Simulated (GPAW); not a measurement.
## Na3P (P6_3/mmc): G0W0 with GPAW, start to end

How does a plane-wave GW calculation on Na3P (P6_3/mmc) run from the first input to the gap?

Method: LDA and many-body steps on it, plane waves, in GPAW 26.7.0.

### Step 1. Set-up

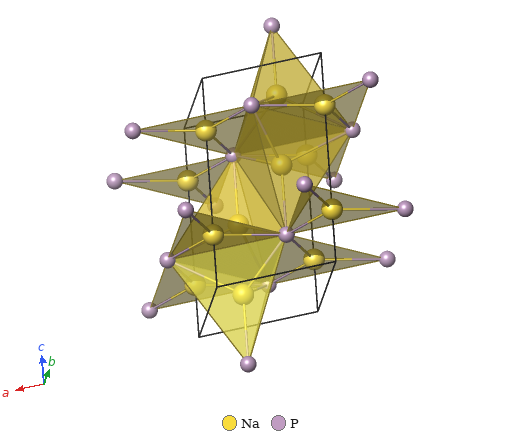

Start, viewed from a free direction; sodium yellow, phosphorus pink. Some periodic images of atoms are drawn too.

The cell and positions come from the Crystallography Open Database and are kept as given unless a step says otherwise.

### Step 2. Ground state

This step: GPAW 26.7.0; DFT, LDA, plane waves, PAW.

The ground-state density comes first.

Contents of run.py:

```python
import json
import numpy as np
from gpaw.mpi import world
from ase import Atoms
from gpaw import GPAW, PW, FermiDirac

atoms = Atoms(['Na', 'Na', 'Na', 'Na', 'Na', 'Na', 'P', 'P'],
    cell=[[4.9800000000, 0.0000000000, 0.0000000000],
      [-2.4900000000, 4.3128065108, 0.0000000000],
      [0.0000000000, 0.0000000000, 8.7970000000]],
    scaled_positions=[[0.0000000000, 0.0000000000, 0.2500000000],
      [0.0000000000, 0.0000000000, 0.7500000000],
      [0.3333333333, 0.6666666667, 0.5830000000],
      [0.6666666667, 0.3333333333, 0.0830000000],
      [0.3333333333, 0.6666666667, 0.9170000000],
      [0.6666666667, 0.3333333333, 0.4170000000],
      [0.3333333333, 0.6666666667, 0.2500000000],
      [0.6666666667, 0.3333333333, 0.7500000000]],
    pbc=(True, True, True))
calc = GPAW(mode=PW(450),
    xc='LDA',
    kpts={'size': (6, 6, 4), 'gamma': True},
    occupations=FermiDirac(0.001),
    nbands=-10,
    convergence={'density': 1e-6, 'bands': -3},
    maxiter=100,
    txt='gs.txt')
atoms.calc = calc
res = {'energy': atoms.get_potential_energy()}
kpts = calc.get_ibz_k_points()
res['kpts'] = kpts
res['eigenvalues'] = [calc.get_eigenvalues(kpt=k) for k in range(len(kpts))]
res['n_electrons'] = calc.get_number_of_electrons()
calc.write('gs.gpw')

if world.rank == 0:
    with open('result.json', 'w') as f:
        json.dump(res, f, default=lambda x: x.tolist())
```

Run with:

```sh
$ mpirun -n 4 gpaw python run.py
```

Numbers of over 12 decimals in the logs are rounded to 6 here.

Log:

```text
__  _  _
 | _ |_)|_||  |
 |__||  | ||/\| - 26.7.0

Input parameters:
  mode=PW(ecut=450.000000),
  convergence={'density': 1e-06, 'bands': -3},
  kpts=MonkhorstPack(size=(6, 6, 4), gamma=True),
  maxiter=100,
  nbands=-10,
  occupations=Occupations(name='fermi-dirac', width=0.001, fixmagmom=False),
  xc=XC(name='LDA')
  [... matrices ...]
Diagonalizing LCAO Hamiltonian
Converting LCAO to pw mode

         Na

              P
       NaNa

              Na
         P

       Na
              Na

Atoms  # Å, Bohr magnetons
|   | symbol |         x |        y |        z |    initial magnetic moments |
| 0 |     Na |  0.000000 | 0.000000 | 2.199250 | ( 0.0000,  0.0000,  0.0000) |
| 1 |     Na |  0.000000 | 0.000000 | 6.597750 | ( 0.0000,  0.0000,  0.0000) |
| 2 |     Na | -0.000000 | 2.875204 | 5.128651 | ( 0.0000,  0.0000,  0.0000) |
| 3 |     Na |  2.490000 | 1.437602 | 0.730151 | ( 0.0000,  0.0000,  0.0000) |
| 4 |     Na | -0.000000 | 2.875204 | 8.066849 | ( 0.0000,  0.0000,  0.0000) |
| 5 |     Na |  2.490000 | 1.437602 | 3.668349 | ( 0.0000,  0.0000,  0.0000) |
| 6 |      P | -0.000000 | 2.875204 | 2.199250 | ( 0.0000,  0.0000,  0.0000) |
| 7 |      P |  2.490000 | 1.437602 | 6.597750 | ( 0.0000,  0.0000,  0.0000) |

Unit cell  # Å
| periodic |         x |        y |        z |  lengths |     angles |
|      yes |  4.980000 | 0.000000 | 0.000000 | 4.980000 |  90.000000 |
|      yes | -2.490000 | 4.312807 | 0.000000 | 4.980000 |  90.000000 |
|      yes |  0.000000 | 0.000000 | 8.797000 | 8.797000 | 120.000000 |

Number of symmetries: 12
Symmetry operations  # r_c * U_cc + t_c -> r_c
|    | kind |            matrix            |
|  0 |  σ   |  1, 1, 0,  0,-1, 0,  0, 0, 1 |
|  1 |  S6  |  1, 1, 0, -1, 0, 0,  0, 0,-1 |
|  2 |  E   |  1, 0, 0,  0, 1, 0,  0, 0, 1 |
|  3 |  C2  |  1, 0, 0, -1,-1, 0,  0, 0,-1 |
|  4 |  C2  |  0, 1, 0,  1, 0, 0,  0, 0,-1 |
|  5 |  C3  |  0, 1, 0, -1,-1, 0,  0, 0, 1 |
|  6 |  S6  |  0,-1, 0,  1, 1, 0,  0, 0,-1 |
|  7 |  σ   |  0,-1, 0, -1, 0, 0,  0, 0, 1 |
|  8 |  σ   | -1, 0, 0,  1, 1, 0,  0, 0, 1 |
|  9 |  i   | -1, 0, 0,  0,-1, 0,  0, 0,-1 |
| 10 |  C3  | -1,-1, 0,  1, 0, 0,  0, 0, 1 |
| 11 |  C2  | -1,-1, 0,  0, 1, 0,  0, 0,-1 |

BZ-sampling:
  Number of BZ points: 144
  Number of IBZ points: 24

  Monkhorst-Pack size: [6, 6, 4]
  Monkhorst-Pack shift: [0.083333, 0.083333, 0.125]

K-points  # in reciprocal-cell coordinates
|     |                                coordinates |     weight |
|   0 | (  0.00000000,   0.00000000,   0.00000000) | 0.00694444 |
|   1 | (  0.00000000,   0.00000000,   0.25000000) | 0.01388889 |
|   2 | (  0.00000000,   0.00000000,   0.50000000) | 0.00694444 |
|   3 | (  0.16666667,   0.00000000,  -0.25000000) | 0.04166667 |
|   4 | (  0.16666667,   0.00000000,   0.00000000) | 0.04166667 |
|   5 | (  0.16666667,   0.00000000,   0.25000000) | 0.04166667 |
|   6 | (  0.16666667,   0.00000000,   0.50000000) | 0.04166667 |
|   7 | (  0.33333333,  -0.16666667,   0.00000000) | 0.04166667 |
|   8 | (  0.33333333,  -0.16666667,   0.25000000) | 0.08333333 |
|   9 | (  0.33333333,  -0.16666667,   0.50000000) | 0.04166667 |
| ... |                                            |            |
|  23 | (  0.50000000,   0.50000000,   0.50000000) | 0.02083333 |

Plane wave coefficients: 4129
Cutoff: 450.000000 eV

Spin-components: 1 (collinear spins)
Bands:           36
Projectors:      40
Spin-degeneracy: 2
Datatype:        complex128

  Storage: CPU
  Wave functions: 57_079_296 bytes (14_269_824 per core)
  Projectors: 42_809_472 bytes (10_702_368 per core)
  [... matrices ...]
Parallelization:
  kpt:    4
  domain: 1
  band:   1

Density:
  Valence electrons: 52.0
  Components: 1
  Grid points: [25 25 45]
  Charge: 0.0  # |e|

Potential:
  Grid points: [25 25 45]

species:
  Na:
    name:    Sodium
    Z:       11.0
    valence: 7
    core:    4
    charge:  0.0  # [|e|]
    compensation charges:
      type: gauss
      rc: 0.37  # [Å]
      lmax: 2
    cutoffs:
      filter: 2.17  # [Å]
      core: 2.59  # [Å]
    projectors
    | kind |    occ | energy [eV] | rcut [Å] |
    |   3s |  1.000 |      -2.819 |    1.201 |
    |   2p |  6.000 |     -28.826 |    1.217 |
    |   3p |  0.000 |      -0.774 |    1.217 |
    |    s |        |      24.392 |    1.201 |
    |    d |        |       0.000 |    1.238 |

    Using partial waves for Na as LCAO basis

  P:
    name:    Phosphorus
    Z:       15.0
    valence: 5
    core:    10
    charge:  0.0  # [|e|]
    compensation charges:
      type: gauss
      rc: 0.30  # [Å]
      lmax: 2
    cutoffs:
      filter: 1.69  # [Å]
      core: 1.81  # [Å]
    projectors
    | kind |    occ | energy [eV] | rcut [Å] |
    |   3s |  2.000 |     -14.015 |    0.953 |
    |   3p |  3.000 |      -5.596 |    0.953 |
    |    s |        |      13.197 |    0.953 |
    |    p |        |      21.615 |    0.953 |
    |    d |        |       0.000 |    0.953 |

    Using partial waves for P as LCAO basis

Reference energy: -44937.462880  # eV

eigensolver:
  PPCG
  Converge bands: -3
  niter=2

density mixing:
  MSR1-Mixer
  Pratt-step length: 0.05
  Maximum mixing coefficient: 0.75
  Old densities: 10
  SVD Regularization: 0.005
  Good broyden scale: 1.0
  Trust region scale: 1.0
  Backstep threshold: 4.0
  History deletion threshold: 6.0
  Fourier metric: weight=20.0, sigma=0.015

occupation numbers:
  Fermi-Dirac:
    width: 0.0010  # eV

poisson solver:
  ecut: 3600.000000  # eV

xc functional:
  name: None

Initialization done in: 1.619 s

convergence criteria:
- Maximum integral of absolute [dens]ity change: 1e-06 electrons / valence electron
- Maximum [total energy] change in last 3 cyles: 0.0005 eV / valence electron
- Maximum integral of absolute [eigenst]ate change: 4e-08 eV^2 / valence electron
maximum number of iterations: 100

SCF iterations
|iter     |     time |      energy | eigst |  dens |
|iter:   1|  |  -25.098871 | +0.12 |       |
|iter:   2|  |  -24.783390 | -1.30 | -1.12 |
|iter:   3|  |  -23.778354 | -1.49 | -1.17 |
|iter:   4|  |  -23.757709 | -2.94 | -1.74 |
|iter:   5|  |  -23.752543c| -3.55 | -2.13 |
|iter:   6|  |  -23.752516c| -4.54 | -3.18 |
|iter:   7|  |  -23.752520c| -5.27 | -3.60 |
|iter:   8|  |  -23.752517c| -5.81 | -4.04 |
|iter:   9|  |  -23.752517c| -6.63 | -4.54 |
|iter:  10|  |  -23.752517c| -7.21 | -5.46 |
|iter:  11|  |  -23.752517c| -7.67c| -5.89 |
|iter:  12|  |  -23.752517c| -8.12c| -6.60c|

Converged in 12 steps
SCF loop duration: 16.601 s (1.383 s/step)
Energy contributions relative to reference atoms: (reference = -44937.462880)
  [... matrices ...]
Energy contributions:
  Kinetic:          20.397696
  Coulomb:         -17.492006
  Zero:             -0.263672
  External:          0.000000
  Xc:              -26.394535
  Entropy:          -0.000000
  Spinorbit:         0.000000
  ----------------------------
  Free energy:     -23.752517
  Extrapolated:    -23.752517

dipole moment: (-4.698899, -8.138732, -0.000048)  # |e|*Ang

Fermi level: 1.053
Eigenvalues  # (at kpt = [0.000, 0.000, 0.000])
| band index |      eig [eV] | occ [0-2] |
|          0 |       -22.791 |     2.000 |
|        ... |               |           |
|         18 |        -7.313 |     2.000 |
|         19 |        -7.055 |     2.000 |
|         20 |        -1.211 |     2.000 |
|         21 |         0.840 |     2.000 |
|         22 |         0.873 |     2.000 |
|         23 |         0.873 |     2.000 |
|         24 |         1.002 |     2.000 |
|         25 |         1.002 |     2.000 |
|         26 |         1.336 |     0.000 |
[...]
|         30 |         5.512 |     0.000 |
|         31 |         5.548 |     0.000 |
|         32 |         6.199 |     0.000 |
|         33 |         6.199 |     0.000 |
|        ... |               |           |
|         35 |         6.889 |     0.000 |

Gap: 0.334 eV
Transition (v -> c):
  (s=0, k=0, n=25, [0.00, 0.00, 0.00]) -> (s=0, k=0, n=26, [0.00, 0.00, 0.00])
No difference between direct/indirect transitions
# Writing to gs.gpw (mode='')
  [... matrices ...]
```

It took 20 s on 4 MPI ranks of Arm Neoverse V1, shared host; peak memory 0.86 GiB.

This step gave:

```yaml
total_energy: -23.75 eV
gap: 0.3344 eV
k_of_the_valence_top: 0, 0, 0
k_of_the_conduction_bottom: 0, 0, 0
least_direct_gap: 0.3344 eV
```

The gap is direct, at Γ.

### Step 3. Bands along the symmetry lines

The cheap functional maps the bands first; the places of the edges decide which points the dearer methods must see.

Contents of run.py:

```python
import json
import numpy as np
from gpaw.mpi import world
from gpaw import GPAW

path = [[0.000000, 0.000000, 0.000000],
    [0.062500, 0.000000, 0.000000],
    [0.125000, 0.000000, 0.000000],
    [0.187500, 0.000000, 0.000000],
    [0.250000, 0.000000, 0.000000],
    [0.312500, 0.000000, 0.000000],
    [0.375000, 0.000000, 0.000000],
    [0.437500, 0.000000, 0.000000],
    [0.500000, 0.000000, 0.000000],
    [0.479167, 0.041667, 0.000000],
    [0.458333, 0.083333, 0.000000],
    [0.437500, 0.125000, 0.000000],
    [0.416667, 0.166667, 0.000000],
    [0.395833, 0.208333, 0.000000],
    [0.375000, 0.250000, 0.000000],
    [0.354167, 0.291667, 0.000000],
    [0.333333, 0.333333, 0.000000],
    [0.291667, 0.291667, 0.000000],
    [0.250000, 0.250000, 0.000000],
    [0.208333, 0.208333, 0.000000],
    [0.166667, 0.166667, 0.000000],
    [0.125000, 0.125000, 0.000000],
    [0.083333, 0.083333, 0.000000],
    [0.041667, 0.041667, 0.000000],
    [0.000000, 0.000000, 0.000000],
    [0.000000, 0.000000, 0.062500],
    [0.000000, 0.000000, 0.125000],
    [0.000000, 0.000000, 0.187500],
    [0.000000, 0.000000, 0.250000],
    [0.000000, 0.000000, 0.312500],
    [0.000000, 0.000000, 0.375000],
    [0.000000, 0.000000, 0.437500],
    [0.000000, 0.000000, 0.500000],
    [0.062500, 0.000000, 0.500000],
    [0.125000, 0.000000, 0.500000],
    [0.187500, 0.000000, 0.500000],
    [0.250000, 0.000000, 0.500000],
    [0.312500, 0.000000, 0.500000],
    [0.375000, 0.000000, 0.500000],
    [0.437500, 0.000000, 0.500000],
    [0.500000, 0.000000, 0.500000],
    [0.479167, 0.041667, 0.500000],
    [0.458333, 0.083333, 0.500000],
    [0.437500, 0.125000, 0.500000],
    [0.416667, 0.166667, 0.500000],
    [0.395833, 0.208333, 0.500000],
    [0.375000, 0.250000, 0.500000],
    [0.354167, 0.291667, 0.500000],
    [0.333333, 0.333333, 0.500000],
    [0.291667, 0.291667, 0.500000],
    [0.250000, 0.250000, 0.500000],
    [0.208333, 0.208333, 0.500000],
    [0.166667, 0.166667, 0.500000],
    [0.125000, 0.125000, 0.500000],
    [0.083333, 0.083333, 0.500000],
    [0.041667, 0.041667, 0.500000],
    [0.000000, 0.000000, 0.500000],
    [0.500000, 0.000000, 0.500000],
    [0.500000, 0.000000, 0.437500],
    [0.500000, 0.000000, 0.375000],
    [0.500000, 0.000000, 0.312500],
    [0.500000, 0.000000, 0.250000],
    [0.500000, 0.000000, 0.187500],
    [0.500000, 0.000000, 0.125000],
    [0.500000, 0.000000, 0.062500],
    [0.500000, -0.000000, 0.000000],
    [0.333333, 0.333333, 0.500000],
    [0.333333, 0.333333, 0.437500],
    [0.333333, 0.333333, 0.375000],
    [0.333333, 0.333333, 0.312500],
    [0.333333, 0.333333, 0.250000],
    [0.333333, 0.333333, 0.187500],
    [0.333333, 0.333333, 0.125000],
    [0.333333, 0.333333, 0.062500],
    [0.333333, 0.333333, 0.000000]]
calc = GPAW('gs.gpw').fixed_density(kpts=path,
    symmetry='off',
    nbands=36,
    convergence={'bands': 32},
    txt='bands.txt')
res = {}
kpts = calc.get_ibz_k_points()
res['kpts'] = kpts
res['eigenvalues'] = [calc.get_eigenvalues(kpt=k) for k in range(len(kpts))]
res['n_electrons'] = calc.get_number_of_electrons()

if world.rank == 0:
    with open('result.json', 'w') as f:
        json.dump(res, f, default=lambda x: x.tolist())
```

Run with:

```sh
$ mpirun -n 4 gpaw python run.py
```

Log:

```text
Diagonalizing LCAO Hamiltonian
Converting LCAO to pw mode
convergence criteria:
- Maximum integral of absolute [eigenst]ate change: 4e-08 eV^2 / valence electron
maximum number of iterations: 100

SCF iterations
|iter     |     time |      energy | eigst |  dens |
|iter:   1|  |             | -0.00 |       |
|iter:   2|  |             | -1.58 |       |
|iter:   3|  |             | -3.07 |       |
|iter:   4|  |             | -4.38 |       |
|iter:   5|  |             | -5.64 |       |
|iter:   6|  |             | -6.70 |       |
|iter:   7|  |             | -7.55c|       |
SCF steps: 7
  __  _  _
 | _ |_)|_||  |
 |__||  | ||/\| - 26.7.0

Input parameters:
  mode=PW(ecut=450.000000),
  convergence={'bands': 32},
  gpts=array([25, 25, 45]),
  kpts=KPoints(kpts=array([[ 0.      ,  0.      ,  0.      ],
         [ 0.0625  ,  0.      ,  0.      ],
         [ 0.125   ,  0.      ,  0.      ],
         [ 0.1875  ,  0.      ,  0.      ],
[...]
[ 0.479167,  0.041667,  0.      ],
         [ 0.458333,  0.083333,  0.      ],
[...]
[ 0.416667,  0.166667,  0.      ],
[...]
[ 0.5     ,  0.      ,  0.0625  ],
         [ 0.5     , -0.      ,  0.      ],
[...]
[ 0.333333,  0.333333,  0.125   ],
         [ 0.333333,  0.333333,  0.0625  ],
         [ 0.333333,  0.333333,  0.      ]])),
  maxiter=100,
  nbands=36,
  occupations=Occupations(name='fermi-dirac', width=0.001, fixmagmom=False),
  parallel={},
  symmetry=Symmetry(point_group=False, time_reversal=False),
  xc=XC(name='LDA')
  [... matrices ...]
timing:  # [seconds]
  Total: 0.027  # ━━━━━━━━━━━━━━━━━━━━━━━━━━━━━━━━━━━━━━━━━━━━━━━━━━━━━━━━━━━
```

It took 34 s on 4 MPI ranks; peak memory 1.1 GiB; 2.2 min of CPU time.

This step gave:

| Item | Value |
| --- | --- |
| gap | 0.3344 eV |
| k of the valence top | 0, 0, 0 |
| k of the conduction bottom | 0, 0, 0 |
| least direct gap | 0.3344 eV |

The gap is 0.334 eV, as in the run before at this level.

Electronic bands along the path, in eV, zero at the top of the highest filled band:

```tsv
point	band 23	band 24	band 25	band 26	band 27	band 28	band 29	band 30
Γ	-0.13	-0.13	0.00	0.00	0.33	2.29	4.11	4.51
M	-1.13	-0.60	-0.58	-0.24	2.06	2.29	2.61	4.31
K	-1.47	-1.03	-0.78	-0.78	1.75	3.52	4.11	4.11
Γ	-0.13	-0.13	0.00	0.00	0.33	2.29	4.11	4.51
A	-0.07	-0.07	-0.07	-0.07	1.81	1.81	4.01	4.01
L	-0.58	-0.58	-0.42	-0.42	1.76	1.76	3.62	3.62
H	-1.43	-1.43	-0.38	-0.38	2.67	2.67	2.90	2.90
A	-0.07	-0.07	-0.07	-0.07	1.81	1.81	4.01	4.01
jump to L	-0.58	-0.58	-0.42	-0.42	1.76	1.76	3.62	3.62
M	-1.13	-0.60	-0.58	-0.24	2.06	2.29	2.61	4.31
jump to H	-1.43	-1.43	-0.38	-0.38	2.67	2.67	2.90	2.90
K	-1.47	-1.03	-0.78	-0.78	1.75	3.52	4.11	4.11
```

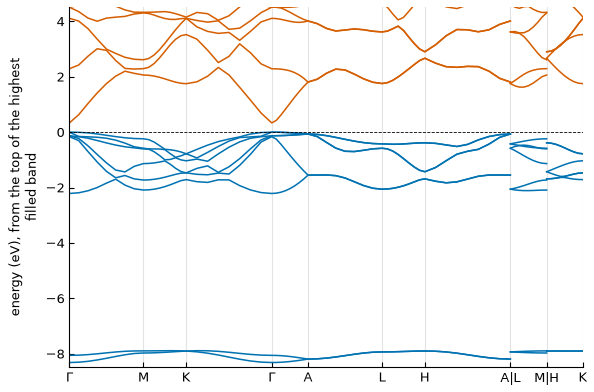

Electronic bands along the path; lines of filled and empty bands in two colours.

### Step 4. Empty states on the mesh, 3×3×1 mesh, 645 bands

The sums over transitions need many empty states on a uniform mesh; this step solves for them.

Contents of run.py:

```python
import json
import numpy as np
from gpaw.mpi import world
from gpaw import GPAW

calc = GPAW('gs.gpw').fixed_density(kpts={'size': (3, 3, 1), 'gamma': True},
    parallel={'domain': 1, 'band': 1},
    txt='nscf.txt')
calc.diagonalize_full_hamiltonian(nbands=645)
calc.write('full.gpw', mode='all')
res = {}
kpts = calc.get_ibz_k_points()
res['kpts'] = kpts
res['eigenvalues'] = [calc.get_eigenvalues(kpt=k) for k in range(len(kpts))]
res['n_electrons'] = calc.get_number_of_electrons()

if world.rank == 0:
    with open('result.json', 'w') as f:
        json.dump(res, f, default=lambda x: x.tolist())
```

Run with:

```sh
$ mpirun -n 3 gpaw python run.py
```

Log:

```text
Diagonalizing LCAO Hamiltonian
Converting LCAO to pw mode
convergence criteria:
- Maximum integral of absolute [eigenst]ate change: 4e-08 eV^2 / valence electron
maximum number of iterations: 100

SCF iterations
|iter     |     time |      energy | eigst |  dens |
|iter:   1|  |             | +0.06 |       |
|iter:   2|  |             | -1.42 |       |
|iter:   3|  |             | -2.74 |       |
[...]
|iter:   9|  |             | -6.75 |       |
|iter:  10|  |             | -7.35 |       |
|iter:  11|  |             | -7.61c|       |
SCF steps: 11
  __  _  _
 | _ |_)|_||  |
 |__||  | ||/\| - 26.7.0

Input parameters:
  mode=PW(ecut=450.000000),
  convergence={'density': 1e-06, 'bands': -3},
  gpts=array([25, 25, 45]),
  kpts=MonkhorstPack(size=(3, 3, 1), gamma=True),
  maxiter=100,
  nbands=36,
  occupations=Occupations(name='fermi-dirac', width=0.001, fixmagmom=False),
  parallel={'domain': 1, 'band': 1},
  xc=XC(name='LDA')
Matrix size: 4129x4129
# Writing to full.gpw (mode='all')
  [... matrices ...]

timing:  # [seconds]
  Total: 62.894  # ━━━━━━━━━━━━━━━━━━━━━━━━━━━━━━━━━━━━━━━━━━━━━━━━━━━━━━━━━━
```

Run time: 68 s. Hardware: 3 MPI ranks; peak memory 3.8 GiB; 3.4 min of CPU time.

This step gave:

| Quantity | Value |
| --- | --- |
| gap | 0.3344 eV |
| k of the valence top | 0, 0, 0 |
| k of the conduction bottom | 0, 0, 0 |
| least direct gap | 0.3344 eV |
| k points computed | 3 |
| lowest point of the top converged band, above the valence top | 120.7132 eV |

On this mesh the gap is 0.334 eV.

(Continued in part 2 of 2.)

[Paths, hosts, dates, memory and timing lines, banners, echoed tables and standing remarks are left out of the program output.]

[Logs are printed without paths, hosts, clocks, repeated set-up lines and the standing remarks that a program may print on its own settings, such as how far it seeks lower states.]

[Runs of the session that timed out or met a known fault of the program may be left out.]

[Hosts, paths, dates, database ids (printed as entryN), source tags and the programs' standing remarks are cut or masked in the printed files.]
